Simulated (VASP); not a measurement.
# A VASP study of CmAs (PBEsol + U): structure first, properties next, part 3 of 5

Aim: relax CmAs, then compute properties on the relaxed cell. The start is a cell from a database of measured crystal structures.

VASP 6.6.1, plane waves and PAW; the level of theory is named at each step.

Still holding for the runs below: The cell holds one magnetic atom, so no antiferromagnetic order fits into it. The k-mesh is coarse for a metal.

So far, moment of the cell, from the last line of the log (μB): step 2 (full relaxation (PBEsol + U)) 7.00. The relaxed cell has a = 5.896 Å (conventional setting).

## 4. Band structure (PBEsol + U)

This step: PBEsol, DFT+U (Cm f 7 eV), spin-polarised from a ferromagnetic start; plane waves and PAW (Cm, As) (VASP 6.6.1).

The mesh alone shows little of the dispersion and can miss band extrema, so KPOINTS_OPT adds a path through the symmetry points after the self-consistent cycle.

The input, INCAR:

```
SYSTEM = CmAs
PREC = Accurate
ENCUT = 400
EDIFF = 1E-06
NELM = 100
ISMEAR = -1
SIGMA = 0.05
LREAL = .FALSE.
ALGO = Normal
GGA = PS
ISPIN = 2
MAGMOM = 6.945 -0.107
LDAU = .TRUE.
LDAUTYPE = 2
LDAUL = 3 -1
LDAUU = 7 0
LDAUJ = 0 0
LDAUPRINT = 1
LASPH = .TRUE.
LMAXMIX = 6
LORBIT = 11
LWAVE = .FALSE.
LCHARG = .FALSE.
```

The input, POSCAR:

```
CmAs
1.0
    0.0000000000      2.9477625755      2.9477625755
    2.9477625755      0.0000000000      2.9477625755
    2.9477625755      2.9477625755      0.0000000000
Cm As
1 1
Direct
    0.5000000000      0.5000000000      0.5000000000
    0.0000000000      0.0000000000      0.0000000000
```

The input, KPOINTS:

```
Automatic mesh
0
Gamma
6 6 6
0 0 0
```

The input, KPOINTS_OPT:

```
Line mode
16
Line-mode
Reciprocal
  0.00000000   0.00000000   0.00000000 GAMMA
  0.50000000   0.00000000   0.50000000 X

  0.50000000   0.00000000   0.50000000 X
  0.50000000   0.25000000   0.75000000 W

  0.50000000   0.25000000   0.75000000 W
  0.37500000   0.37500000   0.75000000 K

  0.37500000   0.37500000   0.75000000 K
  0.00000000   0.00000000   0.00000000 GAMMA

  0.00000000   0.00000000   0.00000000 GAMMA
  0.50000000   0.50000000   0.50000000 L

  0.50000000   0.50000000   0.50000000 L
  0.62500000   0.25000000   0.62500000 U

  0.62500000   0.25000000   0.62500000 U
  0.50000000   0.25000000   0.75000000 W

  0.50000000   0.25000000   0.75000000 W
  0.50000000   0.50000000   0.50000000 L

  0.50000000   0.50000000   0.50000000 L
  0.37500000   0.37500000   0.75000000 K

  0.62500000   0.25000000   0.62500000 U
  0.50000000   0.00000000   0.50000000 X
```

PAW data sets: Cm and As (PBE family, release 64).

The run is started by

```bash
$ mpirun -np 1 vasp_std
```

Output:

```text
[... set-up lines as in an earlier step ...]
 entering main loop
       N       E                     dE             d eps       ncg     rms          rms(c)
DAV:   1     0.146548367220E+03    0.14655E+03   -0.92519E+03  1152   0.130E+03
DAV:   2     0.189543590363E+01   -0.14465E+03   -0.13784E+03  1450   0.254E+02
DAV:   3    -0.186828838731E+02   -0.20578E+02   -0.19776E+02  1304   0.984E+01
DAV:   4    -0.202245295606E+02   -0.15416E+01   -0.15358E+01  2020   0.217E+01
DAV:   5    -0.202456797764E+02   -0.21150E-01   -0.21121E-01  1456   0.229E+00    0.332E+01
DAV:   6    -0.244647297959E+02   -0.42191E+01   -0.20162E+01  1540   0.537E+01    0.287E+01
DAV:   7    -0.253066636400E+02   -0.84193E+00   -0.16600E+00  1648   0.105E+01    0.142E+01
DAV:   8    -0.244358729031E+02    0.87079E+00   -0.12938E+00  1598   0.131E+01    0.121E+01
DAV:   9    -0.250896428577E+02   -0.65377E+00   -0.18647E-01  1684   0.327E+00    0.734E+00
DAV:  10    -0.252160832121E+02   -0.12644E+00   -0.42539E-02  1942   0.165E+00    0.268E+00
DAV:  11    -0.252077674020E+02    0.83158E-02   -0.27087E-02  1704   0.143E+00    0.130E+00
DAV:  12    -0.252145861930E+02   -0.68188E-02   -0.40593E-03  1688   0.707E-01    0.261E-01
DAV:  13    -0.252151780960E+02   -0.59190E-03   -0.71327E-04  1618   0.232E-01    0.200E-01
DAV:  14    -0.252152129584E+02   -0.34862E-04   -0.22892E-04  1708   0.132E-01    0.438E-02
DAV:  15    -0.252152157836E+02   -0.28252E-05   -0.19616E-05  1828   0.294E-02    0.532E-02
DAV:  16    -0.252152148600E+02    0.92365E-06   -0.38121E-06  1540   0.155E-02
   1 F= -.25215215E+02 E0= -.25213645E+02  d E =-.314017E-02  mag=     7.0028
 Start KPOINTS_OPT (optional k-point list driver)
k-point batch [1-16\160]
       N       E                     dE             ncg
DAV:   1     0.101409975640E+04   -0.43723E+04     1152
DAV:   2    -0.141913859863E+04   -0.24332E+04     1412
DAV:   3    -0.174596121850E+04   -0.32682E+03     1370
DAV:   4    -0.177150386513E+04   -0.25543E+02     1964
DAV:   5    -0.177203449400E+04   -0.53063E+00     1486
DAV:   6    -0.177206665309E+04   -0.32159E-01     1940
DAV:   7    -0.177206706798E+04   -0.41489E-03     1448
DAV:   8    -0.177206709737E+04   -0.29395E-04     1682
DAV:   9    -0.177206709781E+04   -0.43893E-06      902
[...]
k-point batch [145-160\160]
       N       E                     dE             ncg
DAV:   1     0.828239370665E+03   -0.10776E+05     1152
DAV:   2    -0.144551581271E+04   -0.22738E+04     1488
DAV:   3    -0.173466857527E+04   -0.28915E+03     1252
DAV:   4    -0.176157086387E+04   -0.26902E+02     2168
DAV:   5    -0.176209647094E+04   -0.52561E+00     1440
DAV:   6    -0.176211877200E+04   -0.22301E-01     1848
DAV:   7    -0.176211978520E+04   -0.10132E-02     1464
DAV:   8    -0.176211982143E+04   -0.36235E-04     1656
DAV:   9    -0.176211982221E+04   -0.77974E-06      902
```

It took 2.5 min on 1 MPI rank of Intel Xeon Platinum 8375C at 2.90GHz (Ice Lake), shared host; peak memory 0.19 GiB.

From OUTCAR (step 4):

```text
The static configuration has the point symmetry O_h .

 Found     16 irreducible k-points:

   k-points           NKPTS =     16   k-points in BZ     NKDIM =     16   number of bands    NBANDS=     18

   NELECT =      23.0000    total number of electrons

atom =   1  type =  1  l = 3

 onsite density matrix

spin component  1

  0.9953  0.0000  0.0005 -0.0000  0.0000  0.0000 -0.0000
  0.0000  0.9942 -0.0000  0.0000  0.0000  0.0000  0.0000
  0.0005 -0.0000  0.9950 -0.0000 -0.0000 -0.0000 -0.0000
 -0.0000  0.0000 -0.0000  0.9956 -0.0000  0.0000  0.0000
  0.0000  0.0000 -0.0000 -0.0000  0.9950  0.0000 -0.0005
  0.0000  0.0000 -0.0000  0.0000  0.0000  0.9947  0.0000
 -0.0000  0.0000 -0.0000  0.0000 -0.0005  0.0000  0.9953

spin component  2

  0.0086 -0.0000  0.0034 -0.0000 -0.0000 -0.0000 -0.0000
 -0.0000  0.0005  0.0000  0.0000 -0.0000  0.0000  0.0000
  0.0034  0.0000  0.0068  0.0000 -0.0000  0.0000 -0.0000
 -0.0000  0.0000  0.0000  0.0112  0.0000 -0.0000 -0.0000
 -0.0000 -0.0000 -0.0000  0.0000  0.0068 -0.0000 -0.0034
 -0.0000  0.0000  0.0000 -0.0000 -0.0000  0.0042 -0.0000
 -0.0000  0.0000 -0.0000 -0.0000 -0.0034 -0.0000  0.0086

 occupancies and eigenvectors

  o =  0.0005  v =  0.0000  0.0000  0.0000  0.0000  0.0000  0.0000  0.0000  0.0000  1.0000 -0.0000 -0.0000 -0.0000 -0.0000 -0.0000      0.0000  0.0000  0.0000  0.0000  0.0000  0.0000  0.0000  0.0000  0.0000  0.0000  0.0000  0.0000  0.0000  0.0000
  o =  0.0042  v =  0.0000  0.0000  0.0000  0.0000  0.0000  0.0000  0.0000  0.0009  0.0000 -0.0012  0.0000  0.7906  0.0012  0.6124      0.0000  0.0000  0.0000  0.0000  0.0000  0.0000  0.0000  0.0000  0.0000  0.0000  0.0000  0.0000  0.0000  0.0000
  o =  0.0042  v =  0.0000  0.0000  0.0000  0.0000  0.0000  0.0000  0.0000 -0.6103  0.0000  0.7880 -0.0000  0.0013 -0.0813  0.0010      0.0000  0.0000  0.0000  0.0000  0.0000  0.0000  0.0000  0.0000  0.0000  0.0000  0.0000  0.0000  0.0000  0.0000
  o =  0.0042  v =  0.0000  0.0000  0.0000  0.0000  0.0000  0.0000  0.0000 -0.0498  0.0000  0.0643  0.0000 -0.0009  0.9967 -0.0007      0.0000  0.0000  0.0000  0.0000  0.0000  0.0000  0.0000  0.0000  0.0000  0.0000  0.0000  0.0000  0.0000  0.0000
  o =  0.0112  v =  0.0000  0.0000  0.0000  0.0000  0.0000  0.0000  0.0000  0.0000  0.0000  0.0000 -0.0030 -0.6124 -0.0000  0.7906      0.0000  0.0000  0.0000  0.0000  0.0000  0.0000  0.0000  0.0000  0.0000  0.0000  0.0000  0.0000  0.0000  0.0000
  o =  0.0112  v =  0.0000  0.0000  0.0000  0.0000  0.0000  0.0000  0.0000  0.7906 -0.0000  0.6124  0.0000  0.0000 -0.0000 -0.0000      0.0000  0.0000  0.0000  0.0000  0.0000  0.0000  0.0000  0.0000  0.0000  0.0000  0.0000  0.0000  0.0000  0.0000
  o =  0.0112  v =  0.0000  0.0000  0.0000  0.0000  0.0000  0.0000  0.0000 -0.0000  0.0000  0.0000  1.0000 -0.0018 -0.0000  0.0024      0.0000  0.0000  0.0000  0.0000  0.0000  0.0000  0.0000  0.0000  0.0000  0.0000  0.0000  0.0000  0.0000  0.0000
  o =  0.9942  v =  0.0000  1.0000 -0.0000 -0.0000  0.0000 -0.0000 -0.0000  0.0000  0.0000  0.0000  0.0000  0.0000  0.0000  0.0000      0.0000  0.0000  0.0000  0.0000  0.0000  0.0000  0.0000  0.0000  0.0000  0.0000  0.0000  0.0000  0.0000  0.0000
  o =  0.9947  v = -0.0008  0.0000  0.0011 -0.0000 -0.3322  0.9074 -0.2573  0.0000  0.0000  0.0000  0.0000  0.0000  0.0000  0.0000      0.0000  0.0000  0.0000  0.0000  0.0000  0.0000  0.0000  0.0000  0.0000  0.0000  0.0000  0.0000  0.0000  0.0000
  o =  0.9947  v = -0.6110  0.0000  0.7888  0.0000  0.0487  0.0270  0.0377  0.0000  0.0000  0.0000  0.0000  0.0000  0.0000  0.0000      0.0000  0.0000  0.0000  0.0000  0.0000  0.0000  0.0000  0.0000  0.0000  0.0000  0.0000  0.0000  0.0000  0.0000
  o =  0.9947  v = -0.0412  0.0000  0.0531 -0.0000 -0.7157 -0.4193 -0.5544  0.0000  0.0000  0.0000  0.0000  0.0000  0.0000  0.0000      0.0000  0.0000  0.0000  0.0000  0.0000  0.0000  0.0000  0.0000  0.0000  0.0000  0.0000  0.0000  0.0000  0.0000
  o =  0.9956  v = -0.0000 -0.0000  0.0000 -0.9992  0.0249 -0.0000 -0.0322  0.0000  0.0000  0.0000  0.0000  0.0000  0.0000  0.0000      0.0000  0.0000  0.0000  0.0000  0.0000  0.0000  0.0000  0.0000  0.0000  0.0000  0.0000  0.0000  0.0000  0.0000
  o =  0.9956  v =  0.0000  0.0000  0.0000 -0.0407 -0.6119 -0.0000  0.7899  0.0000  0.0000  0.0000  0.0000  0.0000  0.0000  0.0000      0.0000  0.0000  0.0000  0.0000  0.0000  0.0000  0.0000  0.0000  0.0000  0.0000  0.0000  0.0000  0.0000  0.0000
  o =  0.9956  v =  0.7906  0.0000  0.6124 -0.0000  0.0000 -0.0000 -0.0000  0.0000  0.0000  0.0000  0.0000  0.0000  0.0000  0.0000      0.0000  0.0000  0.0000  0.0000  0.0000  0.0000  0.0000  0.0000  0.0000  0.0000  0.0000  0.0000  0.0000  0.0000

 E-fermi :   7.1612

 spin component 1
 k-point     1 :       0.0000    0.0000    0.0000
  band No.  band energies     occupation
    ...
      8       1.0807      1.00000
      9       1.2111      1.00000
     10       1.3654      1.00000
     11       1.3654      1.00000
     12       1.3654      1.00000
     13       8.1294      0.00000
     14       8.1294      0.00000
     15       8.1294      0.00000
     16       8.3383      0.00000
     17       8.3383      0.00000
    ...

 k-point     2 :       0.1667    0.0000    0.0000
  band No.  band energies     occupation
    ...
     11       1.3331      1.00000
     12       1.3670      1.00000
     13       5.8633      1.00000
     14       6.6613      0.99995
     15       6.6613      0.99995
     16       8.8489      0.00000
     17       8.9160      0.00000
     18       8.9160      0.00000

 k-point     3 :       0.3333    0.0000    0.0000
  band No.  band energies     occupation
    ...
     11       1.2830      1.00000
     12       1.3700      1.00000
     13       3.6648      1.00000
     14       5.4355      1.00000
     15       5.4355      1.00000
     16       9.5771      0.00000
     17      10.1524      0.00000
     18      10.1524      0.00000

 k-point     4 :       0.5000    0.0000    0.0000
  band No.  band energies     occupation
    ...
     11       1.3715      1.00000
     12       1.4667      1.00000
     13       2.5101      1.00000
     14       4.9904      1.00000
     15       4.9904      1.00000
     16      11.1578      0.00000
     17      11.1578      0.00000
     18      11.2391      0.00000

  Total       -0.0074283     -0.0074283     -0.0074283      0.0000000      0.0000000     -0.0000000
  in kB       -0.2323229     -0.2323229     -0.2323229      0.0000000      0.0000000     -0.0000000
  external PRESSURE =      -0.2323229 kB  Pullay stress =       0.0000000 kB

 POSITION                                       TOTAL-FORCE (eV/Angst)
 -----------------------------------------------------------------------------------
      2.94776      2.94776      2.94776        -0.000000      0.000000     -0.000000
      0.00000      0.00000      0.00000         0.000000     -0.000000      0.000000
 -----------------------------------------------------------------------------------
    total drift:                                0.000000      0.000000      0.000000

  FREE ENERGIE OF THE ION-ELECTRON SYSTEM (eV)
  ---------------------------------------------------
  free  energy   TOTEN  =       -25.2152148600 eV

  energy  without entropy=      -25.2120746915  energy(sigma->0) =      -25.21364478

 magnetization (x)
# of ion       s       p       d       f       tot
--------------------------------------------------
    1        0.017  -0.103   0.128   6.903   6.945
    2       -0.013  -0.099   0.005   0.000  -0.107
--------------------------------------------------
tot          0.005  -0.203   0.132   6.903   6.837

[... 9 parts as in an earlier step ...]

[... 8 further parts left out ...]
```

Spin-orbit coupling is off here; with elements this heavy it splits and shifts levels by tenths of an eV or more.

Numbers from this step:

| Quantity | Value |
| --- | --- |
| bands | 18 |
| pressure | -0.02323 GPa |

Spin up. The electronic bands at the labelled points (eV, zero at the Fermi level; # counts the bands kept):

```csv
point,#7,#8,#9,#10,#11
Γ,-5.80,0.97,0.97,0.97,1.18
X,-5.82,-2.06,-0.80,-0.08,-0.08
W,-5.80,-2.42,-1.94,-1.94,2.88
K,-5.83,-2.67,-2.06,-1.22,1.12
Γ,-5.80,0.97,0.97,0.97,1.18
L,-5.69,-4.65,-2.17,-2.17,4.00
U,-5.83,-2.67,-2.06,-1.22,1.12
W,-5.80,-2.42,-1.94,-1.94,2.88
L,-5.69,-4.65,-2.17,-2.17,4.00
K,-5.83,-2.67,-2.06,-1.22,1.12
jump to U,-5.83,-2.67,-2.06,-1.22,1.12
X,-5.82,-2.06,-0.80,-0.08,-0.08
```

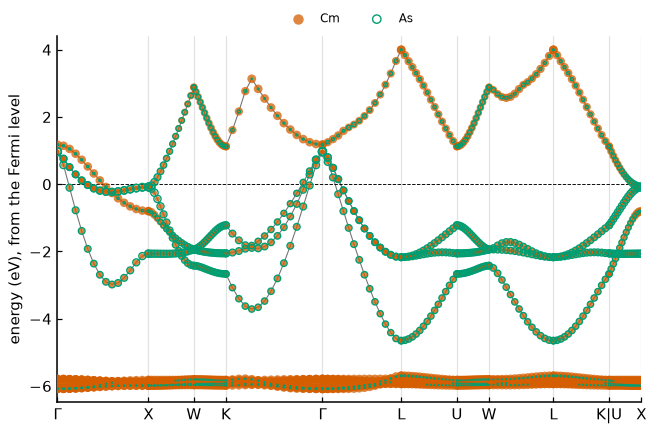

Electronic bands along the path; dots are coloured as in the legend, and their area grows with the weight.

Spin down. Electronic bands along the path, in eV, zero at the Fermi level; # counts the bands kept:

```csv
point,#1,#2,#3,#4,#5,#6,#7
Γ,0.23,0.23,0.23,2.05,2.05,2.05,3.14
X,-1.74,-0.36,-0.36,-0.12,3.86,4.55,4.58
W,-2.35,-1.62,-1.62,2.95,2.95,4.31,4.64
K,-2.45,-1.73,-1.15,1.53,4.26,4.34,4.49
Γ,0.23,0.23,0.23,2.05,2.05,2.05,3.14
L,-4.34,-1.88,-1.88,3.25,4.30,4.30,4.76
U,-2.45,-1.73,-1.15,1.53,4.26,4.34,4.49
W,-2.35,-1.62,-1.62,2.95,2.95,4.31,4.64
L,-4.34,-1.88,-1.88,3.25,4.30,4.30,4.76
K,-2.45,-1.73,-1.15,1.53,4.26,4.34,4.49
jump to U,-2.45,-1.73,-1.15,1.53,4.26,4.34,4.49
X,-1.74,-0.36,-0.36,-0.12,3.86,4.55,4.58
```

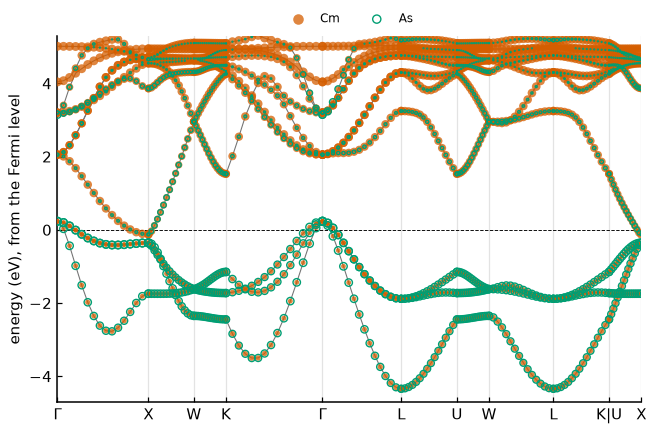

Electronic bands along the path; dots are coloured as in the legend, and their area grows with the weight.

There is no gap at this level.

[end of part 3 of 5]

[Lines on the potential files, build, host, timing and source positions are cut from VASP's logs without a mark.]

[Logs are printed without paths, hosts, clocks, repeated set-up lines and the standing remarks that a program may print on its own settings, such as how far it seeks lower states.]

[Hosts, paths, dates, database ids (printed as entryN), source tags and the programs' standing remarks are cut or masked in the printed files.]

[A measured line is paired with the nearest computed mode of its activity, which favours agreement.]

[In band tables of VASP the shares of atoms and orbitals are scaled to a sum of 1 inside the atoms' spheres.]
